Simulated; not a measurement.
# Charge state +1 of Tl_Zn in ZnS (F-43m), part 2 of 2

Wanted: the geometry of Tl_Zn at charge +1 in ZnS (F-43m), and the states that it brings. We take a cell of 54 host atoms with 1 Zn taken out and 1 Tl put in.

Plane-wave PAW DFT, r2SCAN; relaxation and single points of a defect supercell at fixed charge in a uniform background.

So far: Starting point; Relaxation, r2SCAN.

### 2. Relaxation, r2SCAN (continued)

Level of this step: plane-wave PAW DFT, r2SCAN; relaxation of all atoms of a defect supercell at fixed charge in a uniform background; PAW set soft_1.

The steps of the relaxation:

```
step  energy less that of the first step (eV)  largest force component (eV/Å)
   1                                   0.0000                          2.9000
   2                                  -1.8428                          0.9704
   3                                  -2.2803                          0.2178
   4                                  -2.3096                          0.1189
   5                                  -2.3207                          0.0444
   6                                  -2.3212                          0.0673
   7                                  -2.3228                          0.0075
   8                                  -2.3228                          0.0075
```

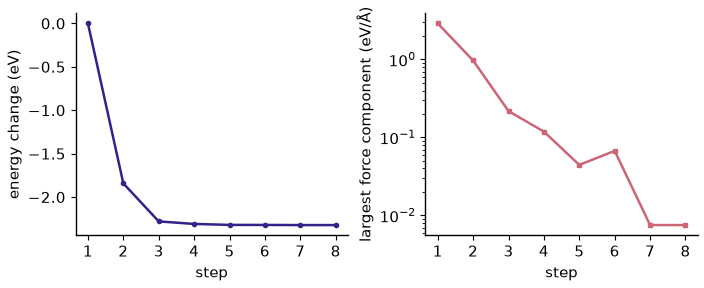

Energy and largest force along the relaxation.

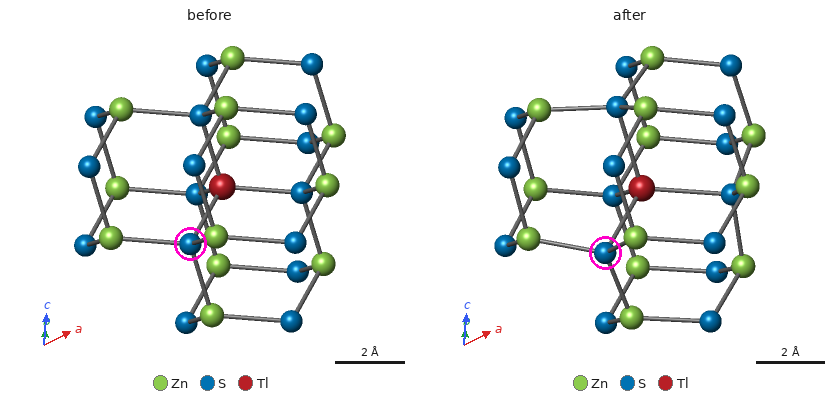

Before and after: the atoms that start within 5 Å of the centre. S22, which moves most, is ringed if it is among them.

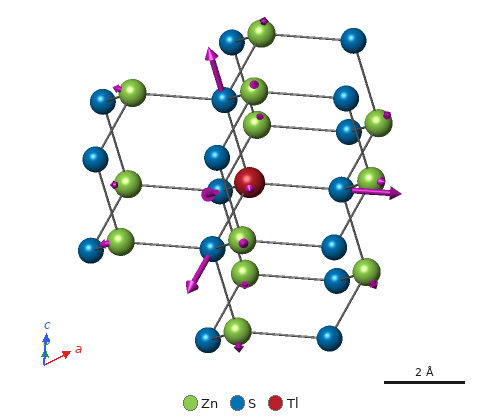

Displacements in the relaxation from the typed sites near the centre, exaggerated, the mean shift taken out; the longest in the cell stands for 0.34 Å.

The atoms that moved most (Å, from the sites as typed, ahead of the random displacement, the mean shift of all atoms taken out):

```
atom      dx      dy      dz  length
 S22  -0.195  -0.199  -0.196   0.340
 S40  -0.187   0.191   0.196   0.331
 S24   0.190   0.185  -0.182   0.322
 S28   0.150  -0.147   0.150   0.258
Zn29   0.027  -0.049  -0.042   0.070
Zn45  -0.042  -0.049   0.025   0.069
Zn41  -0.044   0.015  -0.046   0.066
 Zn9  -0.038  -0.025   0.042   0.062
```

The largest force component ends at 0.0075 eV/Å, within the tolerance of 0.02 eV/Å. The energy fell by 2.32 eV, counted from the randomly displaced start.

Neighbours of Tl47 at the end:

| atom | distance (Å) |
| --- | --- |
| S22 | 2.631 |
| S28 | 2.637 |
| S24 | 2.659 |
| S40 | 2.663 |
| Zn41 | 3.821 |
| Zn5 | 3.841 |
| Zn37 | 3.844 |
| Zn45 | 3.848 |
| Zn29 | 3.852 |
| Zn9 | 3.865 |
| Zn25 | 3.872 |
| Zn51 | 3.887 |
| Zn11 | 3.889 |
| Zn35 | 3.890 |
| Zn43 | 3.890 |
| Zn53 | 3.901 |

### 3. Levels and charges at this geometry

The relaxed structure is kept and the sampling changed to a 2×2×2 shifted mesh. This run also reports how far each state near the gap is spread, and the spin density at the nuclei.

The sampling is now a 2×2×2 shifted mesh.

Contents of qp1_M2.point/input.yaml:

```yaml
crystal:
  checkpoint: "../qp1_M2.relax.run"
  host: checkpoint
total_charge: 1
basis:
  ecutwfc: 500
  xc_grid: 2
hamiltonian:
  xc: r2scan
  pseudopotentials: { kind: paw, paw: { folder: soft_1 } }
kpoints:
  mp_grid: { grid: [2, 2, 2], shift: [0.5, 0.5, 0.5] }
magnetization:
  spin_polarized: true
  initial_magnetization: 2
  spin_locking: { lock_magnetization: hard }
scf:
  occupations: { method: fermi_dirac, width: 0.01 }
  max_iter: 60
output:
  forces: true
  eigenvalues: true
  charged_corrections:
    epsilon: 6.09
    static_epsilon: 9.21
    defect_position: [0.666667, 0.333333, 0.666667]
  eigenstates: { localisation: true }
  populations: true
  efg: {}
checkpoint:
  read: "../qp1_M2.relax.run"
  write: "../qp1_M2.point.run"
  compress: false
  write_wavefunctions: false
  write_every: 100000
```

The run is started by

```sh
$ dft run input.yaml --threads 4 --pin off --max-ram 15073MiB --backend cpu --events-out ev --progress --plain --runs-dir out
```

Numbers of over 12 decimals in the logs are rounded to 6 here.

Log:

```text
[...]
crystal.checkpoint: the structure is that of <dir>, a `relax` run, at its step 8: its result, under r2scan at a charge of 1 e; 54 atoms read, 0 with a starting moment; crystal.structure_sha256 for this input is
Tl: output.efg is read without spin–orbit coupling, which moves field gradients at and beside such atoms by some per cent and up to a factor of two; PAW files take it under magnetization.noncollinear and magnetization.spin_orbit
[...]
Crystal: 54 atoms, lattice volume = 1057.178 Å³
Basis set: ecut = 500 eV, 26813 PW (Γ), exchange–correlation on 180×180×180 points (8 copies of the dense FFT grid, shifted against one another)
Bands: 298, of which v1, the nominal top of the filled ones, is band 243 counted from 1 (242 counted from 0)
Symmetry: 1 space group operations
[...]
k-points: 4 of 8 (time reversal used)
[...]
Stability of the state it starts from, as read at its close in the collinear treatment: not read, because the mixer in use, unlike msr1, does not test its closes by its own steps (another_mixer); its run was given moments
Starting moments: Σ|m| = 2 μB on 54 of 54 sites; this step starts from the density that it was given
[...]
SCF iter   1: F=—  HF=-122440.812850 eV  |F-HF|=—  |Δ(HF+E_count)|=         —  Δρ=1.61e-3 (↑1.00e-3 ↓1.61e-3)  dr2=7.12e-2  dr2_τ=7.02e-4  dr2_m=3.93e-3  M=2.000 μB ∫|m|=2.226 μB  β_m=1.20  ethr=1.42e-5  ⟨swp⟩=9.5  Hψ=19198  notcnv=0  defer=71
[...]
spin=Collinear: Kerker preconditioning applied to the charge; magnetization (m = ρ↑ − ρ↓) channel mixes plain (no charge-response kernel on spin).
SCF iter   2: F=—  HF=-122440.815535 eV  |F-HF|=—  |Δ(HF+E_count)|=   2.69e-3  Δρ=1.00e-3 (↑8.54e-4 ↓1.00e-3)  dr2=4.47e-2  dr2_τ=5.44e-5  dr2_m=2.08e-4  M=2.000 μB ∫|m|=2.225 μB  β_m=1.20  ethr=1.42e-5  ⟨swp⟩=2.6  Hψ=4636  notcnv=0  defer=399  κ⁻¹=1.0e0(r=1)
[...]
SCF iter  13: F=-122440.807725 eV  HF=-122440.807725 eV  |F-HF|=3.81e-9  |Δ(HF+E_count)|=   2.74e-9  Δρ=4.89e-7 (↑4.61e-7 ↓4.89e-7)  dr2=6.55e-9  dr2_τ=9.76e-11  dr2_m=3.22e-10  M=2.000 μB ∫|m|=2.225 μB  ethr=9.37e-12  ⟨swp⟩=3.2  Hψ=6222  notcnv=0
SCF 1 converged in 13 iterations: F = -122440.807725 eV  dr2 = 6.55e-9
[...]
this state was not tested for a lower state beside it, because the mixer in use, unlike msr1, does not test its closes by its own steps (another_mixer; see scf.mixing.algorithm and scf.lower_state_search)
SCF converged after 13 iterations
Magnetization: 2.0000 μB (244.0000 up, 242.0000 down)
Absolute magnetization: 2.2128 μB (∫|ρ↑−ρ↓|, with the PAW one-centre terms)
[...]
Per-site moments (μB) at R_I (Å): [(0.00310598, 0.959843), (0.045130, 0.954005), (0.00297042, 0.958742), [... 51 left out ...]
Free energy (F): -122440.807725 eV
[...]
Internal energy: -122440.803257 eV  (E = F + TS)
E sigma→0 (E₀):  -122440.805491 eV
Entropy (-TS):   -0.004468 eV (-0.083 meV/atom)
Fermi energy:    6.538874 (↑ 8.242095, ↓ 5.572084) eV
[...]
--- Forces (eV/Å), atoms counted from 1 ---
  atom   1  Zn     0.01398087     0.02573811     0.01683215
  atom   2  S     -0.01493919    -0.02784576    -0.02195912
  [... 19 atoms left out ...]
  atom  22  S      0.00201502    -0.01703855    -0.00112492
  [... 1 atom left out ...]
  atom  24  S      0.01923827    -0.01007113    -0.03165498
  atom  25  Zn     0.00458144     0.02536058     0.01121866
  [... 2 atoms left out ...]
  atom  28  S      0.08515722    -0.11957901     0.08013537
  [... 6 atoms left out ...]
  atom  35  Zn    -0.01121619     0.06964150    -0.02164958
  [... 4 atoms left out ...]
  atom  40  S     -0.02056432    -0.01744000     0.00637754
  [... 2 atoms left out ...]
  atom  43  Zn    -0.00333788     0.04429282     0.00837125
  [... 3 atoms left out ...]
  atom  47  Tl    -0.03896862     0.08173357    -0.02356173
  [... 3 atoms left out ...]
  atom  51  Zn    -0.02921169     0.07522981    -0.00540536
  [... 1 atom left out ...]
  atom  53  Zn     0.00490165     0.04079190     0.01160886
  [... 1 atom left out ...]
  max |Σ_I F_I| component: 1.11e-3 eV/Å
--- PAW observables at the nuclei: V_zz in 10²¹ V/m², potentials from the cell's mean, atoms counted from 1 ---
  [... 42 lines on atoms farther from the defect left out ...]
  atom  22  S  V_zz =    -1.936080   η = 0.0614   by run symmetry: allowed
            electrostatic potential = -1633.126849 V   contact ρ = 19867.580483 e/Å³   contact ρ_s (e/Å³): all electrons +1.456105, valence +1.386994
  [... 2 lines on atoms farther from the defect left out ...]
  atom  24  S  V_zz =    -0.849245   η = 0.7591   by run symmetry: allowed
[...]
atom  25  Zn V_zz =    +1.183850   η = 0.9275   by run symmetry: allowed
[...]
atom  28  S  V_zz =    -0.790450   η = 0.5986   by run symmetry: allowed
[...]
atom  35  Zn V_zz =    -1.096530   η = 0.4379   by run symmetry: allowed
[...]
atom  40  S  V_zz =    -0.841612   η = 0.7325   by run symmetry: allowed
[...]
atom  43  Zn V_zz =    -1.158410   η = 0.0465   by run symmetry: allowed
[...]
atom  47  Tl V_zz =    -4.967590   η = 0.2837   by run symmetry: allowed
[...]
atom  51  Zn V_zz =    -1.113336   η = 0.3366   by run symmetry: allowed
[...]
atom  53  Zn V_zz =    -0.965312   η = 0.5203   by run symmetry: allowed
[...]
--- Charged-cell corrections in eV (Makov–Payne, q = +1.000 e, ε = 6.090 of the electrons, 9.210 with the ions) ---
[...]
E_corr1          = +0.335193  (monopole, q²α_M/2εL)
  F Makov-Payne    = n/a  (the rows are of the electrons' constant alone; dft place-levels tells what screens the charge)
[...]
--- Band table (eV; the first three rows and the last of 8) ---
[...]
[... further k-points left out ...]
--- Löwdin populations: 54 sites ---
  site symbol       q [e]    m [muB]
     0     Zn     10.6698     0.0005
     1      S      7.0889     0.0657
  [... 19 atoms left out ...]
    21      S      6.8580     0.2208
  [... 1 atom left out ...]
    23      S      6.8619     0.2217
    24     Zn     10.6599     0.0014
  [... 2 atoms left out ...]
    27      S      6.8605     0.1994
  [... 6 atoms left out ...]
    34     Zn     10.6606     0.0014
  [... 4 atoms left out ...]
    39      S      6.8620     0.2252
  [... 2 atoms left out ...]
    42     Zn     10.6602     0.0011
  [... 3 atoms left out ...]
    46     Tl     12.9654     0.3265
  [... 3 atoms left out ...]
    50     Zn     10.6606     0.0014
  [... 1 atom left out ...]
    52     Zn     10.6610     0.0011
  [... 1 atom left out ...]
  spilling = 0.010152 (of n_electrons = 486.000000)
```

The job ended after 8.5 min (4 threads of Arm Neoverse V1, shared host; peak memory 8.1 GiB; 32 min of CPU time).

Reading the cycles: dr2 is the Hartree energy of the density residual (eV), the measure of convergence; HF is the Harris–Foulkes estimate of the energy, which meets the free energy F at convergence.

Under r2SCAN at a 2×2×2 shifted mesh the largest force component on this structure is 0.12 eV/Å, so it isn't at rest in these settings.

From eigenstates.tsv, first k-point; energies on the run's zero. The participation number counts the atoms that a state is spread over, of 54; bands count from 0.

| spin | band | energy (eV) | occupation | participation | largest share on | share |
| --- | --- | --- | --- | --- | --- | --- |
| down | 235 | 5.107 | 1.00 | 31.8 | S32 | 0.06 |
| down | 236 | 5.131 | 1.00 | 31.1 | S28 | 0.09 |
| down | 237 | 5.148 | 1.00 | 31.1 | S40 | 0.07 |
| down | 238 | 5.213 | 1.00 | 38.9 | S22 | 0.07 |
| down | 239 | 5.318 | 1.00 | 37.2 | S28 | 0.07 |
| down | 240 | 5.338 | 1.00 | 35.8 | S40 | 0.06 |
| down | 241 | 5.730 | 0.00 | 38.2 | S28 | 0.06 |
| down | 242 | 5.747 | 0.00 | 36.4 | S40 | 0.06 |
| down | 243 | 7.853 | 0.00 | 6.6 | Tl47 | 0.28 |
| down | 244 | 9.005 | 0.00 | 50.6 | Zn1 | 0.03 |
| down | 245 | 9.666 | 0.00 | 44.5 | Zn41 | 0.03 |
| up | 238 | 5.153 | 1.00 | 46.3 | S14 | 0.03 |
| up | 239 | 5.233 | 1.00 | 41.6 | S32 | 0.04 |
| up | 240 | 5.244 | 1.00 | 41.1 | S2 | 0.05 |
| up | 241 | 5.644 | 1.00 | 41.6 | S32 | 0.03 |
| up | 242 | 5.651 | 1.00 | 41.4 | S2 | 0.04 |
| up | 243 | 7.294 | 1.00 | 6.3 | Tl47 | 0.28 |
| up | 244 | 8.973 | 0.00 | 50.8 | Zn1 | 0.03 |
| up | 245 | 9.653 | 0.00 | 44.5 | Zn41 | 0.03 |
| up | 246 | 9.810 | 0.00 | 37.3 | Zn21 | 0.08 |
| up | 247 | 9.907 | 0.00 | 45.2 | Tl47 | 0.05 |
| up | 248 | 9.921 | 0.00 | 50.3 | Tl47 | 0.03 |

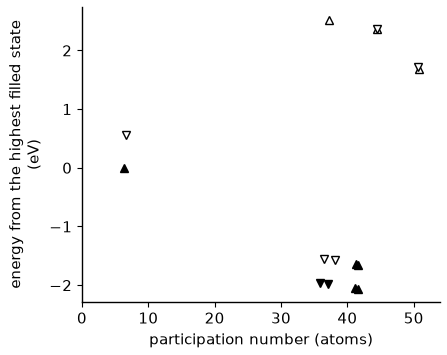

States next to the filling edge at the first k-point: energy against spread. Filled marks are occupied, open marks empty; triangles up and down are the spins.

Löwdin populations of the atoms near the centre, and their excess over far atoms of the same element, which can also hold differences between inequivalent host sites (the log counts sites from 0):

```
atom  distance from the centre (Å)  electrons  excess
Tl47                          0.05     12.965       -
 S28                          2.59      6.860  -0.242
 S24                          2.65      6.862  -0.241
 S22                          2.67      6.858  -0.244
 S40                          2.67      6.862  -0.240
Zn53                          3.85     10.661  -0.009
Zn35                          3.85     10.661  -0.009
Zn51                          3.86     10.661  -0.009
```

The largest moments in the atoms' spheres: Tl47 0.18, S40 0.16, S24 0.16, S22 0.16, S28 0.14, S2 0.05 μB.

Isotropic hyperfine couplings from the contact spin densities (Fermi contact term with core polarisation, no dipolar part), the largest:

```
atom  isotope  distance from the centre (Å)  contact spin density (e/Å³)  A (MHz)
Tl47    205Tl                          0.05                          202  39299.9
 S40      33S                          2.67                         1.52     38.6
 S24      33S                          2.65                         1.51     38.4
 S28      33S                          2.59                         1.46     37.2
 S22      33S                          2.67                         1.46     37.1
  S2      33S                          5.87                        0.228      5.8
  S4      33S                          5.86                        0.198      5.0
 S16      33S                          5.86                        0.197      5.0
 S20      33S                          5.87                        0.194      4.9
 S32      33S                          5.87                        0.193      4.9
```

From the caveats of place-levels on the r2SCAN run of this state at a 2×2×2 shifted mesh, each cut to its opening words:

- charge +1 (2 μB): it parts from the run at its places by a charge that spreads by about 3.1 Å along one vector (1.6 Å or more is wide), by its potential at epsilon 6.09, taken [...]
- charge +1 (2 μB): its alignment with the host at atomic sites is doubtful: the mean over the far sites moves by +0.0625 eV from their farther parts to their nearer, more than [...]
- charge +1 (2 μB): its moments are held at its close (magnetization.spin_locking), by a field of 0.966 eV a Bohr magneton, and its energy and levels are of the state that this [...]
- charge +1 (2 μB): flagged: stability check not made

### 4. Results

- charge: +1
- total moment: 2.00 μB, locked in the input
- energy over the lowest state of this charge, uncorrected: 2.09 eV
- energy gained in the first finished relaxation of this state as set up: 2.32 eV, from the randomly displaced start
- largest displacement from the ideal sites: 0.34 Å
- neighbours of Tl47: S 2.63, S 2.64, S 2.66, S 2.66, Zn 3.82, Zn 3.84, Zn 3.84, Zn 3.85, Zn 3.85, Zn 3.87, Zn 3.87, Zn 3.89, Zn 3.89, Zn 3.89 Å
- correction by place-levels, image charge and alignment (r2SCAN): 0.27 eV
- move of Tl47 off its site: 0.05 Å
- states at the filling edge: filled in part
- largest moment in an atom's sphere: 0.18 μB on Tl47

At charge +1 the cell relaxes by 2.32 eV from its start (a figure that depends in part on that start) in its first finished relaxation; after the last one (r2SCAN) atoms stand up to 0.34 Å from the ideal sites. place-levels (r2SCAN) holds charge +1 at 0 μB (lowest) and 2 μB (1.99 eV over the lowest), and puts (+1/0) at 1.78 eV above the valence top, with a gap of 2.70 eV. Another run of this charge, with another spin or start, lies 2.09 eV lower under r2SCAN at a 2×2×2 shifted mesh, so this is not the ground state. The energy fell by 2.323 eV from the randomly displaced start; against the sites as typed, S22 ends farthest off, by 0.34 Å, once the mean shift is taken out. Under r2SCAN at a 2×2×2 shifted mesh, some levels at the filling edge are filled in part, under a smearing of 0.01 eV. Keep in mind: r2SCAN makes the gap too small and tends to spread out bound carriers; spin–orbit coupling, which can matter with heavy atoms, is left out; force components of up to 0.12 eV/Å remain in a run at the final settings.

[Logs are printed without paths, hosts, clocks, repeated set-up lines and the standing remarks that a program may print on its own settings, such as how far it seeks lower states.]

[Hosts, paths, dates, database ids (printed as entryN), source tags and the programs' standing remarks are cut or masked in the printed files.]

[A defect's name tells the site on which it was built; relaxed atoms can leave that site.]

[For some hosts the program warned that the k-mesh of the response run may be too coarse for force constants and the static dielectric constant; such warnings are not shown here.]
